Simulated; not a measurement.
# Bands by layer and vacuum level of the (111) face of PbO2 (18-atom slab), part 2 of 3

How far below the vacuum do the levels of the (111) face of PbO2 (18-atom slab) lie, and where along the normal do they sit? Spin–orbit coupling is left out of the bands unless a step names it.

DFT, LDA, plane-wave PAW, default files, scalar-relativistic.

So far. Step 2 (The crystal that the slab is cut from): At this lattice the functional leaves a pressure of -10.2 GPa, which narrows the bands against the functional's own equilibrium. At the Fermi level the DOS is 0.29 states/eV a cell, and on the broadened curves O 2p holds 93 % of the total there.

### 3. Relaxing the atoms

System of this step: PbO2. The cell holds 18 atoms: 12 O and 6 Pb. Cell: a = 3.821 Å, b = 3.821 Å, c = 31.160 Å, α = 90.0°, β = 90.0°, γ = 60.0°. It derives from PbO2. How the cell was made: stoichiometric; both faces alike. Regions: L1, 1 atom (1 O); L2, 1 atom (1 Pb); L3, 1 atom (1 O); mid, 2 atoms (2 O); rest, 13 atoms (8 O and 5 Pb). Vacuum lies along c.

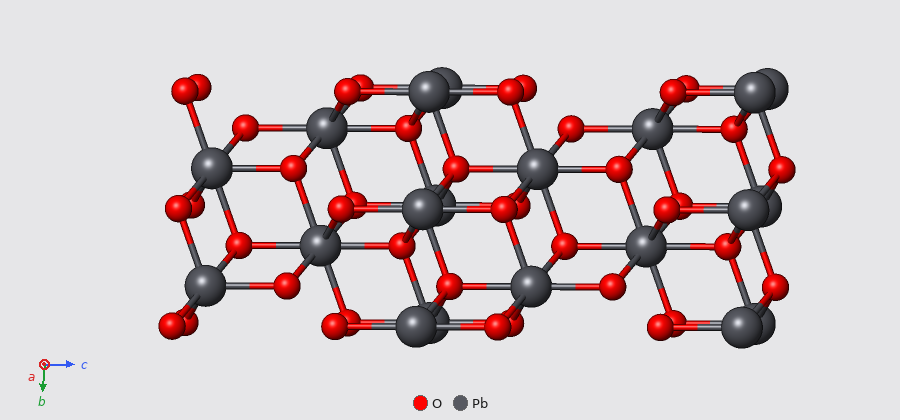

The cell of this step (oxygen red, lead dark grey). Bonds to atoms that aren't drawn are left out. 1×2×1 cells are drawn. Some periodic images of atoms are drawn too.

Levels and vacuum steps follow bond lengths, so the atoms are relaxed first. 6 atoms are held to stand for the bulk.

input.yaml reads:

```yaml
crystal:
  lattice:
    - [3.8211937318, 0.0, 0.0]
    - [1.9105968659, 3.3092508445, 0.0]
    - [0.0, 0.0, 31.159953894]
  atoms:
    - { symbol: O, position: [0.666666667, 0.666666667, 0.775352684] }
    - { symbol: Pb, position: [0.0, 0.0, 0.750320622] }
    - { symbol: O, position: [0.333333333, 0.333333333, 0.72528856] }
    - { symbol: O, position: [0.0, 0.0, 0.675224435] }
    - { symbol: Pb, position: [0.333333333, 0.333333333, 0.650192373] }
    - { symbol: O, position: [0.666666667, 0.666666667, 0.625160311] }
    - { symbol: O, position: [0.333333333, 0.333333333, 0.575096187] }
    - { symbol: Pb, position: [0.666666667, 0.666666667, 0.550064124] }
    - { symbol: O, position: [0.0, 0.0, 0.525032062] }
    - { symbol: O, position: [0.666666667, 0.666666667, 0.474967938] }
    - { symbol: Pb, position: [0.0, 0.0, 0.449935876] }
    - { symbol: O, position: [0.333333333, 0.333333333, 0.424903813] }
    - { symbol: O, position: [0.0, 0.0, 0.374839689] }
    - { symbol: Pb, position: [0.333333333, 0.333333333, 0.349807627] }
    - { symbol: O, position: [0.666666667, 0.666666667, 0.324775565] }
    - { symbol: O, position: [0.333333333, 0.333333333, 0.27471144] }
    - { symbol: Pb, position: [0.666666667, 0.666666667, 0.249679378] }
    - { symbol: O, position: [0.0, 1.0, 0.224647316] }
kpoints:
  mp_grid: { grid: [12, 12, 1] }
scf:
  occupations: { method: fermi_dirac, width: 0.05 }
  n_extra_bands: 14
hamiltonian:
  xc: lda
  pseudopotentials: { kind: paw }
output:
  forces: true
  write_potential: true
  volumetric_format: []
relax:
  f_tol: 0.03
  max_steps: 45
  constraints: [{ sites: [6, 7, 8, 9, 10, 11] }]
```

On the command line:

```sh
> dft run input.yaml --threads 4 --pin off --max-ram 14336MiB --backend cpu --events-out ev --progress --plain --runs-dir out
```

Numbers of over 12 decimals in the logs are rounded to 6 here.

Log:

```text
[...]
Crystal: 18 atoms, lattice volume = 394.027 Å³
Basis set: ecut = 420 eV, 7713 PW (Γ)
Bands: 92, of which v1, the nominal top of the filled ones, is band 78 counted from 1 (77 counted from 0)
Symmetry: 12 space group operations
[...]
k-points: 19 of 144
[...]
SCF iter   1: F=—  HF=-76259.363447 eV  |F-HF|=—  |Δ(HF+E_count)|=         —  Δρ=1.45e-2  dr2=8.47e-1  ethr=1.77e-3  ⟨swp⟩=7.8  Hψ=8346  notcnv=0  defer=22
[...]
SCF iter   6: F=-76259.158586 eV  HF=-76259.158593 eV  |F-HF|=7.08e-6  |Δ(HF+E_count)|=   7.54e-5  Δρ=3.92e-5  dr2=1.96e-5  ethr=1.44e-8  ⟨swp⟩=12.2  Hψ=19476  notcnv=0
SCF 1 converged in 6 iterations: F = -76259.158586 eV  dr2 = 1.96e-5
[...]
relax step   1: F+E_penalty+E_count = -76259.15858610 eV  Δ(F+E_penalty+E_count) = +0.000e0 eV  max|allowed force component| = 6.572e-1 eV/Å  Δτ_max = 0.0000 Å  (6 SCF iters, dr2 threshold 2.25e-5 eV, accepted)
[...]
iter 1 solved again at ethr=3.07e-4 eV; its pass at ethr=3.10e-3 eV (dr2=4.79e-1 eV) is discarded
[...]
SCF iter   6: F=-76259.357629 eV  HF=-76259.357631 eV  |F-HF|=2.31e-6  |Δ(HF+E_count)|=   4.21e-5  Δρ=3.20e-5  dr2=1.65e-5  ethr=1.73e-8  ⟨swp⟩=12.9  Hψ=19886  notcnv=0
SCF 2 converged in 6 iterations: F = -76259.357629 eV  dr2 = 1.65e-5
[...]
relax step   2: F+E_penalty+E_count = -76259.35762878 eV  Δ(F+E_penalty+E_count) = -1.990e-1 eV  max|allowed force component| = 3.754e-1 eV/Å  Δτ_max = 0.1943 Å  (6 SCF iters, dr2 threshold 2.70e-5 eV, accepted)
SCF iter   1: F=—  HF=-76259.610542 eV  |F-HF|=—  |Δ(HF+E_count)|=         —  Δρ=1.76e-2  dr2=6.16e-1  ethr=3.04e-3  ⟨swp⟩=6.0  Hψ=6619  notcnv=0  defer=68
[...]
SCF iter   7: F=-76259.443051 eV  HF=-76259.443052 eV  |F-HF|=8.19e-7  |Δ(HF+E_count)|=   9.60e-7  Δρ=1.17e-5  dr2=1.14e-6  ethr=5.65e-9  ⟨swp⟩=13.2  Hψ=19265  notcnv=0
SCF 3 converged in 7 iterations: F = -76259.443051 eV  dr2 = 1.14e-6
  Residual-converged pass: ⟨swp⟩=1.0  Hψ=1824  notcnv=0  max |occ|·‖R‖ = 7.0e-9 eV (tolerance 1.0e-8 eV)  dr2=1.14e-6  dr2_onsite=3.73e-8  max |Δocc| = 4.5e-11
[...]
relax step   3: F+E_penalty+E_count = -76259.44305091 eV  Δ(F+E_penalty+E_count) = -8.542e-2 eV  max|allowed force component| = 1.438e-1 eV/Å  Δτ_max = 0.1820 Å  (7 SCF iters, dr2 threshold 8.81e-6 eV, accepted)
[...]
relax step   4: F+E_penalty+E_count = -76259.44678523 eV  Δ(F+E_penalty+E_count) = -3.734e-3 eV  max|allowed force component| = 2.210e-2 eV/Å  Δτ_max = 0.0244 Å  (5 SCF iters, dr2 threshold 3.03e-6 eV, accepted)
[...]
SCF iter   4: F=-76259.446787 eV  HF=-76259.446787 eV  |F-HF|=8.35e-9  |Δ(HF+E_count)|=   5.30e-9  Δρ=1.00e-6  dr2=9.53e-9  ethr=6.41e-11  ⟨swp⟩=10.7  Hψ=14514  notcnv=0
SCF 5 converged in 4 iterations: F = -76259.446787 eV  dr2 = 9.53e-9
relax step   5: F+E_penalty+E_count = -76259.44678712 eV  Δ(F+E_penalty+E_count) = -1.891e-6 eV  max|allowed force component| = 2.167e-2 eV/Å  Δτ_max = 0.0000 Å  (4 SCF iters, accepted)
NSCF: frozen V_eff on 19 k-points
the band table was solved once a step of the walk had ended and its energy, with any forces and stress, was formed, with the checks that follow a solve (9779 applications of the Hamiltonian). They found nothing against the state; the energy, forces and stress were not computed again (output.eigenvalues in the input reference)
WARN: The output density's exchange-correlation potential varies sharply where the density is thin. Do not read a vacuum level from v_tot or v_xc, or from such a field of the output density. On a cell that repeats whose density bears no net charge and no dipole along the vacuum's axis use v_es (v_loc + v_h of the components); under efield.dipole_correction with no amplitude use v_es + v_field, which holds any externa [...]
SCF converged after 4 iterations
Free energy (F): -76259.446787 eV
[...]
Internal energy: -76259.412369 eV  (E = F + TS)
E sigma→0 (E₀):  -76259.429578 eV
Entropy (-TS):   -0.034418 eV (-1.912 meV/atom)
Fermi energy:    2.730655 eV
[...]
--- Forces (eV/Å), atoms counted from 1 ---
  atom   1  O      0.00000000    -0.00000000     0.00365161
  atom   2  Pb    -0.00000000    -0.00000000     0.00325176
  atom   3  O     -0.00000000     0.00000000    -0.00545241
  atom   4  O     -0.00000000    -0.00000000    -0.01352862
  atom   5  Pb     0.00000000    -0.00000000     0.02167040
  atom   6  O     -0.00000000     0.00000000     0.00204649
  atom   7  O     -0.00000000    -0.00000000    -0.57396180
  atom   8  Pb    -0.00000000     0.00000000    -0.30376744
  atom   9  O      0.00000000     0.00000000    -0.02218197
  atom  10  O      0.00000000    -0.00000000     0.02218197
  atom  11  Pb     0.00000000    -0.00000000     0.30376744
  atom  12  O      0.00000000     0.00000000     0.57396180
  atom  13  O     -0.00000000    -0.00000000    -0.00204649
  atom  14  Pb     0.00000000     0.00000000    -0.02167040
  atom  15  O      0.00000000     0.00000000     0.01352862
  atom  16  O     -0.00000000    -0.00000000     0.00545241
  atom  17  Pb    -0.00000000     0.00000000    -0.00325176
  atom  18  O      0.00000000     0.00000000    -0.00365161
  max |Σ_I F_I| component: 6.94e-17 eV/Å
--- Band table (eV; the first three rows and the last of 19) ---
  k-point 0: bands = [... 74 lower, 1.4885, 1.5173, 1.5173, 1.8217, 1.9896, 2.1196, 2.9714, 4.0515, ... 10 higher]
  k-point 1: bands = [... 74 lower, 1.7206, 1.7210, 1.8537, 1.9121, 2.2470, 2.4582, 3.0910, 4.0845, ... 10 higher]
  k-point 2: bands = [... 74 lower, 1.9675, 1.9760, 2.0627, 2.1277, 2.9948, 3.1528, 3.4880, 4.2159, ... 10 higher]
  k-point 18: bands = [... 74 lower, 2.4470, 2.4470, 2.6085, 2.6085, 4.8783, 4.8783, 4.9405, 4.9405, ... 10 higher]
--- Relaxed structure (5 steps of the walk, 5 accepted, 0 SCFs on fresh bases) ---
  F+E_penalty+E_count = -76259.44678712 eV   max|allowed force component| = 2.167e-2 eV/Å
  atoms:
    - { symbol: O, position: [0.666667, 0.666667, 0.764062] }
    - { symbol: Pb, position: [-6.2798380201509706e-18, 0, 0.739916] }
    - { symbol: O, position: [0.333333, 0.333333, 0.716912] }
    - { symbol: O, position: [-4.0689052752551686e-18, 0, 0.668483] }
    - { symbol: Pb, position: [0.333333, 0.333333, 0.645610] }
    - { symbol: O, position: [0.666667, 0.666667, 0.621988] }
    - { symbol: O, position: [0.333333, 0.333333, 0.575096187] }
    - { symbol: Pb, position: [0.666667, 0.666667, 0.550064124] }
    - { symbol: O, position: [0.0, 0.0, 0.525032062] }
    - { symbol: O, position: [0.666667, 0.666667, 0.474967938] }
    - { symbol: Pb, position: [0.0, 0.0, 0.449935876] }
    - { symbol: O, position: [0.333333, 0.333333, 0.424903813] }
    - { symbol: O, position: [1.914705696660145e-18, 0, 0.378012] }
    - { symbol: Pb, position: [0.333333, 0.333333, 0.354390] }
    - { symbol: O, position: [0.666667, 0.666667, 0.331517] }
    - { symbol: O, position: [0.333333, 0.333333, 0.283088] }
    - { symbol: Pb, position: [0.666667, 0.666667, 0.260084] }
    - { symbol: O, position: [0.0, 1.0, 0.235938] }
```

Wall time 59 s (4 threads of Arm Neoverse V1, shared host); peak memory 1.3 GiB.

The steps of the relaxation:

```
step  energy less that of the first step (eV)  largest force component (eV/Å)
   1                                   0.0000                          0.6572
   2                                  -0.1990                          0.3754
   3                                  -0.2845                          0.1438
   4                                  -0.2882                          0.0221
   5                                  -0.2882                          0.0217
```

The run keeps the 12 symmetry operations that it works with, so distortions that break them were not tested.

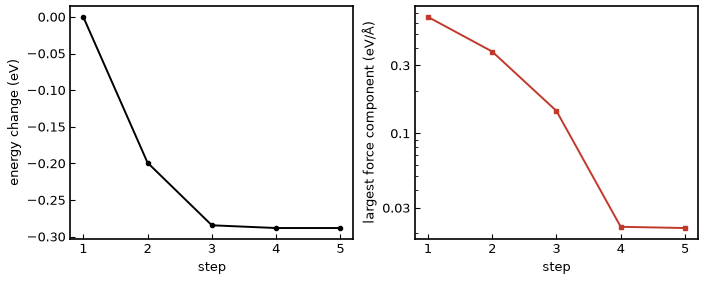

Energy and largest force along the relaxation.

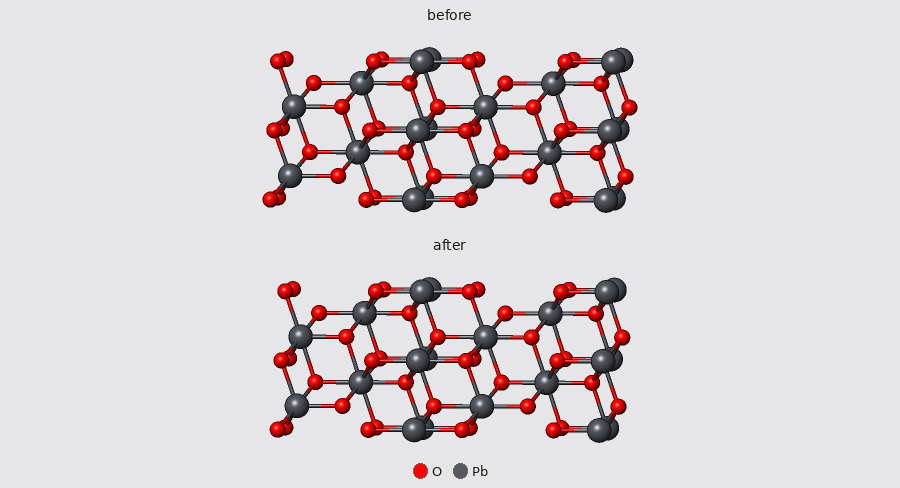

The structure before and after the relaxation, drawn at the same scale. Bonds to atoms that aren't drawn are left out.

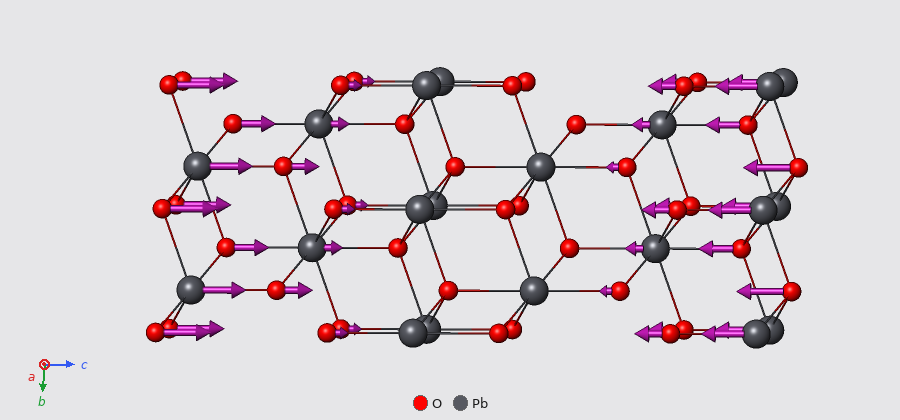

Displacements in the relaxation, exaggerated; the longest in the cell stands for 0.35 Å. Bonds to atoms that aren't drawn are left out. 1×2×1 cells are drawn. Some periodic images of atoms are drawn too.

The atoms that moved most (Å):

```
atom     dx     dy      dz  length
 O18  0.000  0.000   0.352   0.352
  O1  0.000  0.000  -0.352   0.352
Pb17  0.000  0.000   0.324   0.324
 Pb2  0.000  0.000  -0.324   0.324
  O3  0.000  0.000  -0.261   0.261
 O16  0.000  0.000   0.261   0.261
 O15  0.000  0.000   0.210   0.210
  O4  0.000  0.000  -0.210   0.210
```

This step gave:

```yaml
free_energy: -76259.4468 eV
energy_at_zero_smearing: -76259.4296 eV
smearing_term_ts: 0.03442 eV
fermi_energy: 2.731 eV
symmetry_operations: 12
work_function_upper_face: 7.039 eV
work_function_lower_face: 7.039 eV
```

The relaxation ends 16 meV an atom lower, with a largest force component of 0.022 eV/Å on the free atoms.

### 4. Layer-resolved bands, DOS and potential

The main run: bands along the zone's path, each state's share in the top and middle regions, the DOS and the planar potential.

input.yaml reads:

```yaml
crystal:
  lattice:
    - [3.8211937318, 0.0, 0.0]
    - [1.9105968659, 3.3092508445, 0.0]
    - [0.0, 0.0, 31.159953894]
  atoms:
    - { symbol: O, position: [0.6666666667, 0.6666666667, 0.7640619279] }
    - { symbol: Pb, position: [0.0, 0.0, 0.7399158703] }
    - { symbol: O, position: [0.3333333333, 0.3333333333, 0.7169124006] }
    - { symbol: O, position: [0.0, 0.0, 0.6684828679] }
    - { symbol: Pb, position: [0.3333333333, 0.3333333333, 0.645610458] }
    - { symbol: O, position: [0.6666666667, 0.6666666667, 0.6219879302] }
    - { symbol: O, position: [0.3333333333, 0.3333333333, 0.575096187] }
    - { symbol: Pb, position: [0.6666666667, 0.6666666667, 0.550064124] }
    - { symbol: O, position: [0.0, 0.0, 0.525032062] }
    - { symbol: O, position: [0.6666666667, 0.6666666667, 0.474967938] }
    - { symbol: Pb, position: [0.0, 0.0, 0.449935876] }
    - { symbol: O, position: [0.3333333333, 0.3333333333, 0.424903813] }
    - { symbol: O, position: [0.0, 0.0, 0.3780120698] }
    - { symbol: Pb, position: [0.3333333333, 0.3333333333, 0.354389542] }
    - { symbol: O, position: [0.6666666667, 0.6666666667, 0.3315171321] }
    - { symbol: O, position: [0.3333333333, 0.3333333333, 0.2830875994] }
    - { symbol: Pb, position: [0.6666666667, 0.6666666667, 0.2600841297] }
    - { symbol: O, position: [0.0, 1.0, 0.2359380721] }
kpoints:
  mp_grid: { grid: [12, 12, 1] }
scf:
  occupations: { method: fermi_dirac, width: 0.05 }
  n_extra_bands: 14
hamiltonian:
  xc: lda
  pseudopotentials: { kind: paw }
output:
  forces: true
  write_potential: true
  volumetric_format: []
  dos:
    projected:
      site_lists:
        layer_1: [0]
        layer_2: [1]
        layer_3: [2]
        middle: [8, 9]
        other_layers: [3, 4, 5, 6, 7, 10, 11, 12, 13, 14, 15, 16, 17]
    de: 0.05
    e_range: [-30, 12]
    method: { smearing: { sigma: 0.15, scheme: gaussian } }
  eigenstates:
    kpoints:
      - [-0.33333333, 0.33333333, 0.0]
      - [-0.375, 0.3125, 0.0]
      - [-0.41666667, 0.29166667, 0.0]
      - [-0.45833333, 0.27083333, 0.0]
      - [0.5, 0.25, 0.0]
      - [0.45833333, 0.22916667, 0.0]
      # [... 30 more points ...]
      - [-0.375, 0.25, 0.0]
      - [-0.35416667, 0.29166667, 0.0]
    e_range: [-8.0, 4.0]
    unfold:
      supercell_matrix: [[1, 0, 0], [0, 1, 0], [0, 0, 1]]
      layers:
        axis: 3
        edges: [0.107568, 0.307303, 0.428634, 0.571366, 0.692696, 0.892431]
```

Log:

```text
[...]
Crystal: 18 atoms, lattice volume = 394.027 Å³
Basis set: ecut = 420 eV, 7713 PW (Γ)
Bands: 92, of which v1, the nominal top of the filled ones, is band 78 counted from 1 (77 counted from 0)
Symmetry: 12 space group operations
[...]
k-points: 19 of 144
[...]
SCF iter   1: F=—  HF=-76259.658181 eV  |F-HF|=—  |Δ(HF+E_count)|=         —  Δρ=1.48e-2  dr2=1.13e0  ethr=1.77e-3  ⟨swp⟩=8.2  Hψ=8538  notcnv=0  defer=25
[...]
SCF iter   9: F=-76259.446787 eV  HF=-76259.446787 eV  |F-HF|=3.15e-8  |Δ(HF+E_count)|=   5.01e-8  Δρ=2.51e-6  dr2=5.17e-8  ethr=6.41e-11  ⟨swp⟩=24.5  Hψ=18736  notcnv=0
SCF 1 converged in 9 iterations: F = -76259.446787 eV  dr2 = 5.17e-8
[...]
SCF converged after 9 iterations
Free energy (F): -76259.446787 eV
[...]
Internal energy: -76259.412368 eV  (E = F + TS)
E sigma→0 (E₀):  -76259.429578 eV
Entropy (-TS):   -0.034419 eV (-1.912 meV/atom)
Fermi energy:    2.730669 eV
[...]
--- Forces (eV/Å), atoms counted from 1 ---
  atom   1  O      0.00000000    -0.00000000     0.00366915
  atom   2  Pb    -0.00000000    -0.00000000     0.00324130
  atom   3  O     -0.00000000     0.00000000    -0.00544046
  atom   4  O      0.00000000    -0.00000000    -0.01352729
  atom   5  Pb     0.00000000    -0.00000000     0.02169957
  atom   6  O     -0.00000000     0.00000000     0.00202324
  atom   7  O     -0.00000000    -0.00000000    -0.57402769
  atom   8  Pb    -0.00000000     0.00000000    -0.30370476
  atom   9  O      0.00000000     0.00000000    -0.02220949
  atom  10  O     -0.00000000    -0.00000000     0.02220949
  atom  11  Pb     0.00000000    -0.00000000     0.30370476
  atom  12  O      0.00000000     0.00000000     0.57402769
  atom  13  O     -0.00000000    -0.00000000    -0.00202324
  atom  14  Pb    -0.00000000     0.00000000    -0.02169957
  atom  15  O      0.00000000     0.00000000     0.01352729
  atom  16  O     -0.00000000    -0.00000000     0.00544046
  atom  17  Pb    -0.00000000     0.00000000    -0.00324130
  atom  18  O     -0.00000000     0.00000000    -0.00366915
  max |Σ_I F_I| component: 1.79e-16 eV/Å
--- Band table (eV; the first three rows and the last of 19) ---
  k-point 0: bands = [... 74 lower, 1.4885, 1.5174, 1.5174, 1.8217, 1.9897, 2.1196, 2.9714, 4.0515, ... 10 higher]
  k-point 1: bands = [... 74 lower, 1.7207, 1.7210, 1.8537, 1.9121, 2.2470, 2.4582, 3.0910, 4.0845, ... 10 higher]
  k-point 2: bands = [... 74 lower, 1.9675, 1.9760, 2.0627, 2.1278, 2.9948, 3.1529, 3.4880, 4.2159, ... 10 higher]
  k-point 18: bands = [... 74 lower, 2.4470, 2.4470, 2.6085, 2.6085, 4.8783, 4.8783, 4.9405, 4.9405, ... 10 higher]
```

It took 45 s on 4 threads; peak memory 1.6 GiB; 2.9 min of CPU time.

This step gave:

* share of occupied states in no projected shell: 0.0043 of the occupied states in the window
* DOS at the Fermi level: 4.577 states/eV/cell

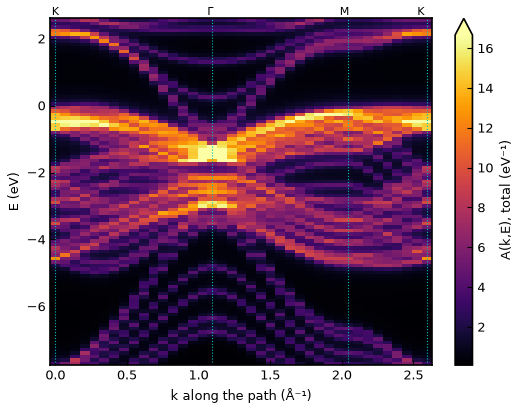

A(k,E), total over k along the path and E. Zero: Fermi level.

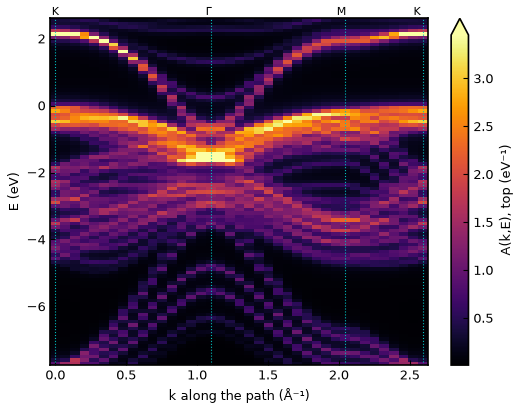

A(k,E), top over k along the path and E. Zero: Fermi level.

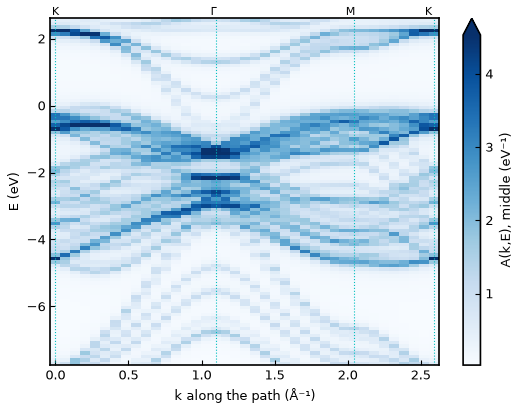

A(k,E), middle over k along the path and E. Zero: Fermi level.

(Part 2 of 3 ends here.)

[Logs are printed without paths, hosts, clocks, repeated set-up lines and the standing remarks that a program may print on its own settings, such as how far it seeks lower states.]

[Hosts, paths, dates, database ids (printed as entryN), source tags and the programs' standing remarks are cut or masked in the printed files.]

[Maps of the electrostatic potential energy from the program leave out the sawtooth potential of an applied field or a dipole correction, so their vacuum need not be flat; work functions include it.]
